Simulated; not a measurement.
**λ, α²F and ρ(T) of CoSi2 (Fm-3m)**

Question: is the lattice of CoSi2 (Fm-3m) stable, and if so, what are its coupling constant and resistivity?

Method: DFT PBE, scalar-relativistic, plane waves, PAW.

## 1. The structure

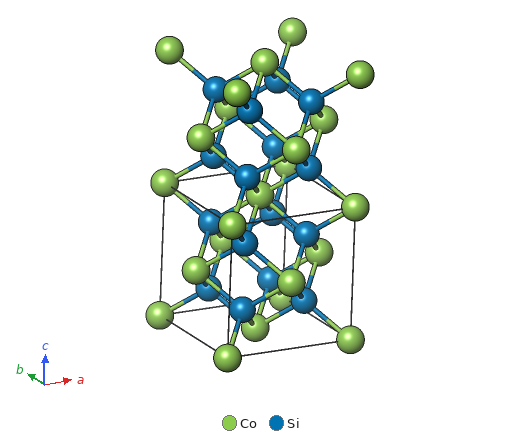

The cell as given, slightly off an axis (cobalt green, silicon blue). 1×1×2 cells are drawn. This picture shows the conventional cell, with its axes. Some periodic images of atoms are drawn too.

## 2. A first look on a coarse mesh

A single point on a coarse mesh shows the starting pressure, whether the crystal is a metal and what a step costs.

Contents of input.yaml:

```yaml
crystal:
  lattice:
    - [0.0, 2.678, 2.678]
    - [2.678, 0.0, 2.678]
    - [2.678, 2.678, 0.0]
  atoms:
    - { symbol: Co, position: [0.0, 0.0, 0.0] }
    - { symbol: Si, position: [0.25, 0.25, 0.25] }
    - { symbol: Si, position: [0.75, 0.75, 0.75] }
kpoints:
  mp_grid: { grid: [6, 6, 6] }
hamiltonian:
  xc: pbe
scf:
  occupations: { method: gaussian, width: 0.1 }
output:
  forces: true
  stress: true
  eigenvalues: true
```

The run is started by

```sh
$ dft run input.yaml --threads 8 --pin off --max-ram 16384MiB --backend cpu --events-out ev --progress --plain --runs-dir out
```

Numbers of over 12 decimals in the logs are rounded to 6 here.

Output:

```text
[the first part of the log is left out]
E sigma→0 (E₀):  -6399.165923 eV
Entropy (-TS):   -0.008633 eV (-2.878 meV/atom)
Fermi energy:    13.014867 eV
--- Per-component energies (eV) ---
  E_band       = -284.044202
  E_kinetic    = 547.509255
  E_local      = -4096.287880  (includes V_loc(G=0)·N_el)
  E_nonlocal   = 501.350390
  E_hartree    = 1782.334184
  E_xc         = -274.085315
  E_vxc        = -305.236472  (∫ρ·V_xc dr)
  E_paw        = -2541.495957  (= ΣΔE_a)
  E_vpaw       = -496.057614  (= ΣTr[D̂ρ^β])
  E_aug_tail   = 0.000153  (compensation charges beyond the density's cutoff)
  E_ewald      = -2318.486437
  E_smearing   = -0.008633  (= −TS)
  E_closure    = -0.000000  (closes the sum)
  Σ components = -6399.170240   (vs F -6399.170240, Δ=0.00e0)
--- Forces (eV/Å), atoms counted from 1 ---
  atom   1  Co    -0.00000000     0.00000000    -0.00000000
  atom   2  Si    -0.00000000     0.00000000     0.00000000
  atom   3  Si    -0.00000000     0.00000000     0.00000000
  max |Σ_I F_I| component: 7.40e-17 eV/Å
--- Stress (GPa, compression-positive) ---
        0.427962       0.000000      -0.000000
        0.000000       0.427962      -0.000000
       -0.000000       0.000000       0.427962
  P = ⅓ Tr σ = 0.4280 GPa (4.280 kbar)
--- Band table (eV; the first three rows and the last of 16) ---
  k-point 0: bands = ["-81.8599", "-45.1756", "-45.1756", "-45.1756", "-0.2557", "8.8020", "8.8020", "8.8020", "10.9844", "10.9844", "13.6399", "16.3085", "16.3085", "16.3085", "16.3232", "16.3232", "16.3232"]
  k-point 1: bands = ["-81.8599", "-45.1762", "-45.1757", "-45.1757", "0.1648", "7.8379", "8.9436", "8.9436", "10.8817", "10.8817", "13.0631", "14.6717", "14.8310", "14.8310", "17.2217", "17.2217", "17.9132"]
  k-point 2: bands = ["-81.8599", "-45.1774", "-45.1759", "-45.1759", "1.3910", "5.7089", "9.2075", "9.2075", "10.9087", "10.9087", "11.2821", "13.3371", "13.3371", "15.4814", "16.5202", "16.5202", "17.2498"]
  k-point 15: bands = ["-81.8598", "-45.1776", "-45.1769", "-45.1765", "4.2510", "5.4209", "6.2058", "7.7073", "10.1470", "10.8210", "10.9413", "11.4248", "12.0571", "15.3470", "17.2908", "18.1418", "21.3446"]
```

The job ended after 0.27 s (8 threads of Arm Neoverse V2, shared host; peak memory 0.31 GiB; 1 s of CPU time).

This run has no spin polarisation, although Co can carry a moment.

This step gave:

```
pressure          : 0.4280 GPa
volume per atom   : 12.80 Å³
metallic on mesh  : yes
gap on the k-mesh : 0 eV
```

The start is at 0.43 GPa on this mesh and has no gap.

## 3. Relaxation

Lattice constant and positions set the bands and the force constants, so the cell is relaxed first.

input.yaml: that of step 2 with these lines changed.

```diff
@@ -10,3 +10,3 @@
 kpoints:
-  mp_grid: { grid: [6, 6, 6] }
+  mp_grid: { grid: [10, 10, 10] }
 hamiltonian:
@@ -19 +19,6 @@
   eigenvalues: true
+relax:
+  adjacent_minimum: "off"
+  f_tol: 0.005
+  max_steps: 80
+  cell: { stress_tol: 0.05 }
```

Output:

```text
[...]
Crystal: 3 atoms, lattice volume = 38.412 Å³
Basis set: ecut = 420 eV, 749 PW (Γ), exchange–correlation on 54×54×54 points (8 copies of the dense FFT grid, shifted against one another)
Bands: 17, of which v1, the nominal top of the filled ones, is band 13 counted from 1 (12 counted from 0)
Symmetry: 48 space group operations
[...]
k-points: 47 of 1000
[...]
SCF iter   1: F=—  HF=-6399.179725 eV  |F-HF|=—  |Δ(HF+E_count)|=         —  Δρ=7.02e-3  dr2=1.84e-2  ethr=1.77e-3  ⟨swp⟩=5.1  Hψ=4116  notcnv=0
[...]
SCF iter   7: F=-6399.178530 eV  HF=-6399.178530 eV  |F-HF|=3.94e-8  |Δ(HF+E_count)|=   3.12e-7  Δρ=1.41e-5  dr2=4.72e-8  ethr=4.00e-10  ⟨swp⟩=5.0  Hψ=3431  notcnv=0
SCF 1 converged in 7 iterations: F = -6399.178530 eV  dr2 = 4.72e-8
[...]
relax step   1: F+E_penalty+E_count = -6399.17852995 eV  Δ(F+E_penalty+E_count) = +0.000e0 eV  max|allowed force component| = 2.313e-17 eV/Å  Δτ_max = 0.0000 Å  P = +0.369 GPa  Ω = 38.412 Å³  (7 SCF iters, dr2 threshold 1.00e-7 eV, accepted)
Crystal: 3 atoms, lattice volume = 38.457 Å³
[...]
iter 1 solved again at ethr=1.28e-8 eV; its pass at ethr=3.10e-3 eV (dr2=3.21e-6 eV) is discarded
[...]
SCF iter   6: F=-6399.178584 eV  HF=-6399.178584 eV  |F-HF|=1.67e-10  |Δ(HF+E_count)|=   2.14e-9  Δρ=8.38e-7  dr2=3.85e-10  ethr=6.34e-11  ⟨swp⟩=2.0  Hψ=2355  notcnv=0
SCF 2 converged in 6 iterations: F = -6399.178584 eV  dr2 = 3.85e-10
relax step   2: F+E_penalty+E_count = -6399.17858446 eV  Δ(F+E_penalty+E_count) = -5.451e-5 eV  max|allowed force component| = 4.318e-17 eV/Å  Δτ_max = 0.0000 Å  P = +0.155 GPa  Ω = 38.457 Å³  energy of the carried Pulay correction = -2.007e-5 eV  (6 SCF iters, dr2 threshold 3.00e-7 eV, accepted)
Crystal: 3 atoms, lattice volume = 38.490 Å³
[...]
SCF iter   6: F=-6399.178586 eV  HF=-6399.178586 eV  |F-HF|=1.04e-10  |Δ(HF+E_count)|=   1.19e-9  Δρ=5.82e-7  dr2=1.63e-10  ethr=3.28e-11  ⟨swp⟩=2.1  Hψ=2549  notcnv=0
SCF 3 converged in 6 iterations: F = -6399.178586 eV  dr2 = 1.63e-10
relax step   3: F+E_penalty+E_count = -6399.17858589 eV  Δ(F+E_penalty+E_count) = -1.431e-6 eV  max|allowed force component| = 1.326e-16 eV/Å  Δτ_max = 0.0000 Å  P = +0.000 GPa  Ω = 38.490 Å³  energy of the carried Pulay correction = -3.461e-5 eV  (6 SCF iters, dr2 threshold 6.01e-8 eV, accepted)
[...]
SCF iter   1: F=—  HF=-6399.178643 eV  |F-HF|=—  |Δ(HF+E_count)|=         —  Δρ=9.38e-6  dr2=4.93e-9  ethr=7.70e-7  ⟨swp⟩=3.0  Hψ=6084  notcnv=0
eigensolver tolerance schedule: the retry pair's looser diagonalisation over-reported the residual by 39094.76 of it (diagonalisation noise at an unbounded share of the residual, at the tolerance the schedule requests for it); recorded, not acted on — ethr = c·dr2/N_el stays at c = 1.0e-1
SCF iter   2: F=—  HF=-6399.178637 eV  |F-HF|=—  |Δ(HF+E_count)|=   6.55e-6  Δρ=7.86e-6  dr2=8.33e-9  ethr=1.97e-11  ⟨swp⟩=3.0  Hψ=1664  notcnv=0
[...]
SCF iter   6: F=-6399.178637 eV  HF=-6399.178637 eV  |F-HF|=9.09e-13  |Δ(HF+E_count)|=  2.73e-12  Δρ=3.70e-8  dr2=7.10e-13  ethr=1.00e-12  ⟨swp⟩=4.0  Hψ=3173  notcnv=0
SCF 4 converged in 6 iterations: F = -6399.178637 eV  dr2 = 7.10e-13
relax step   4: F+E_penalty+E_count = -6399.17863672 eV  Δ(F+E_penalty+E_count) = -5.083e-5 eV  max|allowed force component| = 8.943e-17 eV/Å  Δτ_max = 0.0000 Å  P = +0.002 GPa  Ω = 38.490 Å³  stress off target by 1.87e-3 GPa  SCF on the basis re-selected at this cell (its energy is not comparable with the rows above)  (6 SCF iters)
basis re-selected at this cell: Δ(F+E_penalty+E_count) = -5.083e-5 eV, ΔP = +0.002 GPa vs the last step (what re-selecting the basis moved, of the pressure what is left beyond the Pulay correction that the steps carried, after the strain that the cell walked since its last selection, with what the two solves' SCF thresholds leave and, on support functions, any second-order correction that the steps lacked; it is no m [...]
SCF converged after 6 iterations
Free energy (F): -6399.178637 eV
[...]
Internal energy: -6399.174902 eV  (E = F + TS)
E sigma→0 (E₀):  -6399.176770 eV
Entropy (-TS):   -0.003734 eV (-1.245 meV/atom)
Fermi energy:    12.843521 eV
[...]
--- Stress (GPa, compression-positive) ---
        0.001872      -0.000000       0.000000
       -0.000000       0.001872      -0.000000
       -0.000000      -0.000000       0.001872
  P = ⅓ Tr σ = 0.0019 GPa (0.019 kbar)
--- Band table (eV; the first three rows and the last of 47) ---
  k-point 0: bands = [... 9 lower, 10.9500, 13.5886, 16.2747, 16.2747, 16.2747, 16.2764, 16.2764, 16.2764]
  k-point 1: bands = [... 9 lower, 10.9054, 13.6571, 14.6646, 15.3797, 15.3797, 17.1696, 17.1696, 18.0740]
  k-point 2: bands = [... 9 lower, 10.8232, 12.5875, 14.4936, 14.4936, 14.8088, 17.0096, 17.0096, 17.6874]
  k-point 46: bands = [... 9 lower, 10.7154, 10.9050, 11.3994, 12.1199, 15.7097, 17.4096, 17.8740, 20.4108]
--- Relaxed structure (3 steps of the walk, 3 accepted, 1 SCFs on fresh bases) ---
  F+E_penalty+E_count = -6399.17863672 eV   max|allowed force component| = 8.943e-17 eV/Å   (the final SCF, on the basis selected at the relaxed cell)
  cell:  # Å, volume = 38.4901 Å³
    - [0, 2.679824, 2.679824]
    - [2.679824, 0, 2.679824]
    - [2.679824, 2.679824, 0]
  atoms:
    - { symbol: Co, position: [0, 0, 0] }
    - { symbol: Si, position: [0.25, 0.25, 0.25] }
    - { symbol: Si, position: [0.75, 0.75, 0.75] }
```

Elapsed: 1.4 s, on 8 threads; peak memory 0.37 GiB; 7.8 s of CPU time.

Little changed from the start: no atom moved by 0.005 Å and no cell edge by 0.1 %.

Numbers from this step:

| Item | Value |
| --- | --- |
| pressure | 0.001872 GPa |
| volume per atom | 12.83 Å³ |

The largest force is now zero by symmetry and the largest stress component 0.0019 GPa, small enough for phonons.

## 4. Phonons: q 2×2×2, k 6×6×6

Before any scattering is computed, the phonons show whether the structure is a minimum.

Contents of input.yaml:

```yaml
crystal:
  lattice:
    - [0.0, 2.6798236633, 2.6798236633]
    - [2.6798236633, 0.0, 2.6798236633]
    - [2.6798236633, 2.6798236633, 0.0]
  atoms:
    - { symbol: Co, position: [0.0, 0.0, 0.0] }
    - { symbol: Si, position: [0.25, 0.25, 0.25] }
    - { symbol: Si, position: [0.75, 0.75, 0.75] }
kpoints:
  mp_grid: { grid: [6, 6, 6] }
hamiltonian:
  xc: pbe
scf:
  occupations: { method: methfessel_paxton, width: 0.2 }
output:
  eigenvalues: true
phonons:
  method: dfpt
  qmesh: [2, 2, 2]
  temperatures: { t_max: 1000, t_step: 50 }
  qpath:
    path:
      - [[0.0, 0.0, 0.0], [0.5, 0.0, 0.5], [0.625, 0.25, 0.625]]
      - [[0.375, 0.375, 0.75], [0.0, 0.0, 0.0], [0.5, 0.5, 0.5], [0.5, 0.25, 0.75], [0.5, 0.0, 0.5]]
    npoints: 10
```

Output:

```text
[...]
Crystal: 3 atoms, lattice volume = 38.490 Å³
Basis set: ecut = 420 eV, 749 PW (Γ), exchange–correlation on 54×54×54 points (8 copies of the dense FFT grid, shifted against one another)
Bands: 17, of which v1, the nominal top of the filled ones, is band 13 counted from 1 (12 counted from 0)
Symmetry: 48 space group operations
k-points: 16 of 216
[...]
SCF iter   1: F=—  HF=-6399.168845 eV  |F-HF|=—  |Δ(HF+E_count)|=         —  Δρ=5.17e-3  dr2=1.12e-2  ethr=1.77e-3  ⟨swp⟩=4.9  Hψ=1352  notcnv=0
[...]
SCF iter   9: F=-6399.168388 eV  HF=-6399.168388 eV  |F-HF|=0.00e0  |Δ(HF+E_count)|=  9.09e-13  S|Δr|=    0.00e0  Δρ=4.19e-8  dr2=4.49e-13  ethr=1.00e-12  ⟨swp⟩=6.2  Hψ=1107  notcnv=0
SCF 1 converged in 9 iterations: F = -6399.168388 eV  dr2 = 4.49e-13
[...]
phonons: the bands overlap, so this run is a metal and interpolates without the dipole-dipole term. If the crystal is really an insulator or semiconductor, its LO-TO splitting is missing
NSCF: frozen V_eff on 16 k-points
[...]
DFPT response loops at q = (0, 0, 0) (fractional): preconditioner auto → Kerker (q_TF=auto, 2.539 Å⁻¹) (partly filled bands, converged f_vac=0.000); β = 1.00, the filter's whole step (`scf.mixing.beta` (0.50) is not read by the response loops under this deck's `scf.mixing.preconditioner`; to damp them name `kerker` or `kerker_dos`, under which they read `scf.mixing.beta`, and type it under 1.00, their step now; both keys bind the ground state too); Broyden in place of MSR1
[...]
SCF converged after 9 iterations
Stability not checked: this state was not tested for a lower state beside it, because cold or Methfessel-Paxton smearing, or corrected tetrahedra, fill the levels in a way that the test cannot read (fill_not_monotonic; see scf.lower_state_search)
Free energy (F): -6399.168388 eV
[...]
Internal energy: -6399.164482 eV  (E = F + TS)
E sigma→0 (E₀):  -6399.167412 eV
Entropy (-TS):   -0.003907 eV (-1.302 meV/atom)
Fermi energy:    12.974448 eV
[...]
--- Band table (eV; the first three rows and the last of 16) ---
  k-point 0: bands = [... 9 lower, 10.9599, 13.5863, 16.2748, 16.2748, 16.2748, 16.2833, 16.2833, 16.2833]
  k-point 1: bands = [... 9 lower, 10.8573, 13.0297, 14.6234, 14.7959, 14.7959, 17.1808, 17.1808, 17.8709]
  k-point 2: bands = [... 9 lower, 10.8837, 11.2545, 13.3041, 13.3041, 15.4370, 16.4816, 16.4816, 17.2035]
  k-point 15: bands = [... 9 lower, 10.7954, 10.9159, 11.3986, 12.0284, 15.3062, 17.2560, 18.0997, 21.3040]
--- Phonons (Γ-DFPT): 2 representative perturbations + reference (Σ response iterations 6) ---
  ASR residual: 3.264e-5 → 0.000e0 eV/Å²; symmetrization residual: 2.063e-6 eV/Å²
  ASR residual per site (eV/Å²): 3.26e-5 1.44e-6 1.44e-6
  Γ frequencies (cm⁻¹): 0.00 0.00 0.00 322.27 322.27 322.27 328.96 328.96 328.96
--- Phonons (arbitrary-q DFPT): 3 irreducible q on the 2×2×2 mesh ---
  q = [0.0000, 0.0000, 0.0000] (star 1, of the zone-centre solve; hermiticity 3.60e-7, symmetrization 7.88e-13): -0.00 0.00 0.00 322.27 322.27 322.27 328.96 328.96 328.96
  q = [0.0000, 0.0000, -0.5000] (star 4, 2 solved perturbations on 68 of 216 k-point pairs; hermiticity 1.99e-7, symmetrization 1.49e-12): 112.11 112.11 295.84 310.68 310.68 336.79 343.62 352.45 352.45
  q = [0.0000, -0.5000, -0.5000] (star 3, 4 solved perturbations in 152 linear systems a pass and spin channel, the states on 46 of 216 k-point pairs; hermiticity 1.95e-8, symmetrization 3.06e-13): 175.90 175.90 260.60 264.70 268.41 268.41 324.52 371.43 371.43
  sum rule: each row above includes the acoustic sum rule's correction from the zone centre's row sums; it moved no ω² by more than (0.39 cm⁻¹)²
  mesh force constants: q→R imaginary residual 2.38e-17; ASR residual 3.264e-5 → 0.000e0 eV/Å²; symmetrization residual 1.066e-14 eV/Å²
  interpolated dispersion: 62 rows × 9 modes
  density of states and harmonic sums: on the 20×20×20 q-mesh, interpolated from the force constants of a 2×2×2 supercell (no non-analytic term)
  largest difference from the sums on the solved wave vectors: F 6.02e-2 eV, S 9.25e-5 and C_V 3.23e-5 eV/K
  zero-point energy: 0.153415 eV/cell   skipped modes (ω ≤ 0): 3   left out of the sums: 4.17e-5 of the cell's modes: C_V's classical limit lies that fraction below 3 k_B per atom; for a crystal, a wire or a layer, F and S can be off by more, and a phonons.interpolated_qmesh denser along its periods is the remedy for the sampling
```

Run time: 3.9 s. Hardware: 8 threads; peak memory 0.48 GiB.

Reading the cycles: dr2 is the Hartree energy of the density residual (eV), the measure of convergence; HF is the Harris–Foulkes estimate of the energy, which meets the free energy F at convergence.

This step gave:

| Item | Value |
| --- | --- |
| zero point energy | 0.1534 eV/cell |
| share of imaginary modes in the plain interpolation between solved wavevectors | 0 |
| highest frequency, solved or plainly interpolated | 371.4 cm⁻¹ |
| Debye temperature (second moment) | 534 K |

Solved on the 2×2×2 mesh alone; all other wavevectors are interpolated. Phonon branches along the path, in cm⁻¹:

```
    point  branch 1  branch 2  branch 3  branch 4  branch 5  branch 6  branch 7  branch 8  branch 9
        Γ         0         0         0       322       322       322       329       329       329
        X       176       176       261       265       268       268       324       371       371
        U       157       216       225       273       278       316       335       363       365
jump to K       157       216       225       273       278       316       335       363       365
        Γ         0         0         0       322       322       322       329       329       329
        L       112       112       296       311       311       337       344       352       352
        W       182       214       214       271       272       337       339       339       370
        X       176       176       261       265       268       268       324       371       371
```

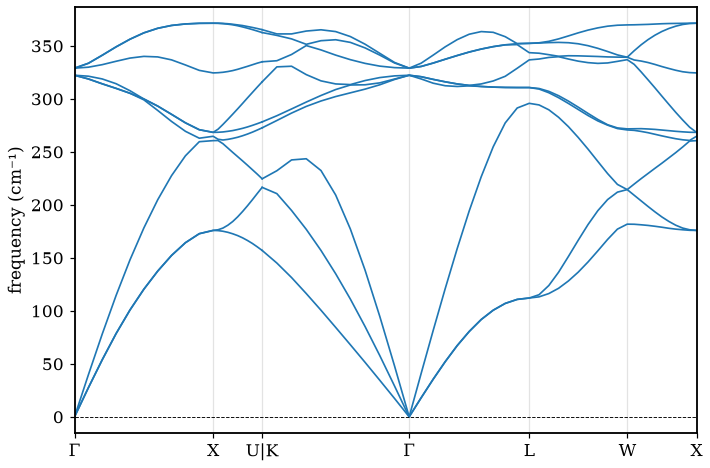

Phonon branches along the path.

Lowest modes at the softest wavevector of the mesh. The modes at q = (0.500, 0.000, 0.000) (shares of kinetic energy by element, %):

| mode | frequency (cm⁻¹) | Co % | Si % |
| --- | --- | --- | --- |
| 1 | 112.1 | 66 | 34 |
| 2 | 112.1 | 66 | 34 |
| 3 | 295.8 | 87 | 13 |
| 4 | 310.7 | 0 | 100 |
| 5 | 310.7 | 0 | 100 |
| 6 | 336.8 | 13 | 87 |

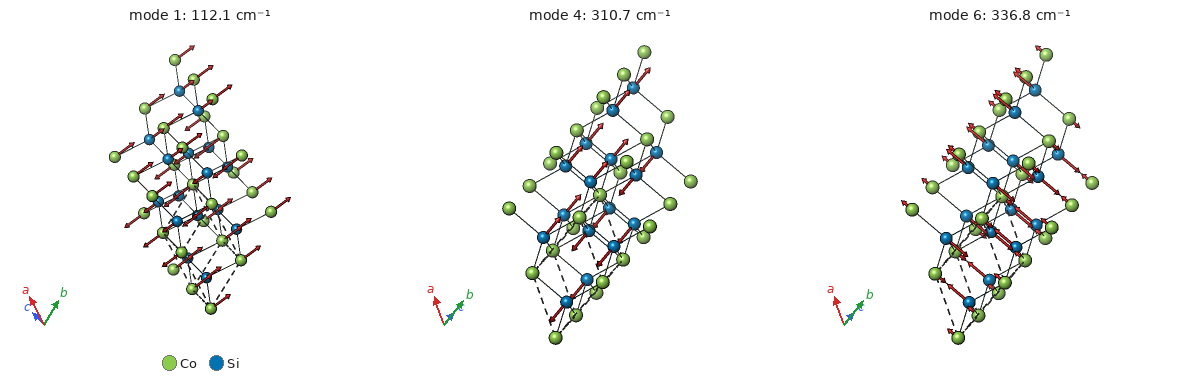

Displacement patterns of modes 1, 4 and 6 at q = (0.500, 0.000, 0.000); arrows are exaggerated. 2×2×2 cells are drawn. The axes are those of the cell as run, not the conventional ones. Some periodic images of atoms are drawn too.

Among the solved wavevectors the lowest mode, translations apart, is 112 cm⁻¹, so these are real on this k mesh.

(Part 1 of 3 ends here.)

[Logs are printed without paths, hosts, clocks, repeated set-up lines and the standing remarks that a program may print on its own settings, such as how far it seeks lower states.]

[Hosts, paths, dates, database ids (printed as entryN), source tags and the programs' standing remarks are cut or masked in the printed files.]
